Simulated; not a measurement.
**Run report: C2H3BS, single-point calculation**

System: C2H3BS.
Method: RKS B3LYP-D4/def2-TZVPP.

The geometry is a minimum found at another level. The geometry comes from this level: PBE0-D4/def2-TZVP.

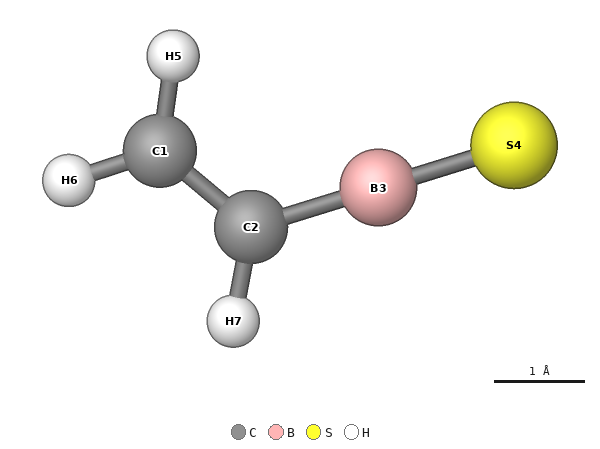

Figure 1. The input geometry (ball-and-stick view, seen on its broad side; atoms are numbered from 1 in the order of the input). Bond lengths as drawn: B–C 1.51 Å, B–S 1.61 Å, C–C 1.33 Å and C–H 1.08 to 1.09 Å.

The input:
```yaml
crystal:
  periodic: [false, false, false]
  atoms:
    - {symbol: C, position_ang: [-0.330868, 1.054287, -0.133817]}
    - {symbol: C, position_ang: [0.219579, -0.000705, 0.471316]}
    - {symbol: B, position_ang: [0.270180, -1.366306, -0.167336]}
    - {symbol: S, position_ang: [0.323766, -2.822728, -0.849179]}
    - {symbol: H, position_ang: [-0.771586, 0.978603, -1.122135]}
    - {symbol: H, position_ang: [-0.359922, 2.030814, 0.338252]}
    - {symbol: H, position_ang: [0.648849, 0.126034, 1.462900]}
basis:
  gaussian: {orbitals: def2-TZVPP}
hamiltonian: {xc: {name: B3LYP}, dispersion: d4}
```

Machine: 2 threads of AMD EPYC, 31 GiB of memory available, shared host.

Run as:
```bash
dft run in.yaml --threads 2 --pin off --events-out ev --progress --plain --max-ram 4352MiB
```

What the program printed:
```
Functional definition: B3LYP
  name "B3LYP"
  cite "Stephens, Devlin, Chabalowski & Frisch, J. Phys. Chem. 98, 11623 (1994) doi:10.1021/j100096a001"
  cite "Becke, Phys. Rev. A 38, 3098 (1988) doi:10.1103/PhysRevA.38.3098"
  cite "Lee, Yang & Parr, Phys. Rev. B 37, 785 (1988) doi:10.1103/PhysRevB.37.785"
  cite "Vosko, Wilk & Nusair, Can. J. Phys. 58, 1200 (1980) doi:10.1139/p80-159"
  parameter a0 = 0.2
  parameter ax = 0.72
  parameter ac = 0.81
  exchange = (1 - a0 - ax)*slater_x + ax*b88_x + a0*exact_x
  correlation = (1 - ac)*vwn_rpa_c + ac*lyp_c
1002 factors; their error is unknown
mean field evaluation 1: about -13629.6217 eV, gradient 5.3e1 eV
mean field evaluation 2: about -13622.7654 eV, gradient 7.0e1 eV
mean field evaluation 4: about -13636.5891 eV, gradient 6.9e0 eV
mean field evaluation 8: about -13636.7115 eV, gradient 2.6e-1 eV
mean field evaluation 16: about -13636.7146 eV, gradient 5.2e-5 eV
mean field -13636.71459798 eV, -501.1400181785 hartree, gradient 5.2e-5 eV, S^2 0.000000; 0 other end points of the search recorded, 0 dependent functions left out
reference -13636.71483351 eV, -501.1400268341 hartree; 18, 18 occupied and 159, 159 virtual orbitals, 1002 factors
Total energy: -13636.93963840 eV, -501.1482882615 hartree
```

Key numbers:

| quantity | value |
| --- | --- |
| outcome | converged |
| total energy | −13636.9396 eV |
| mean-field energy | −13636.7148 eV |
| dispersion energy | −0.2248 eV |
| SCF solution under orbital rotations | stable |
| wall time | 2.4 s (CPU time 4.5 s) |
| peak memory | 0.36 GiB |
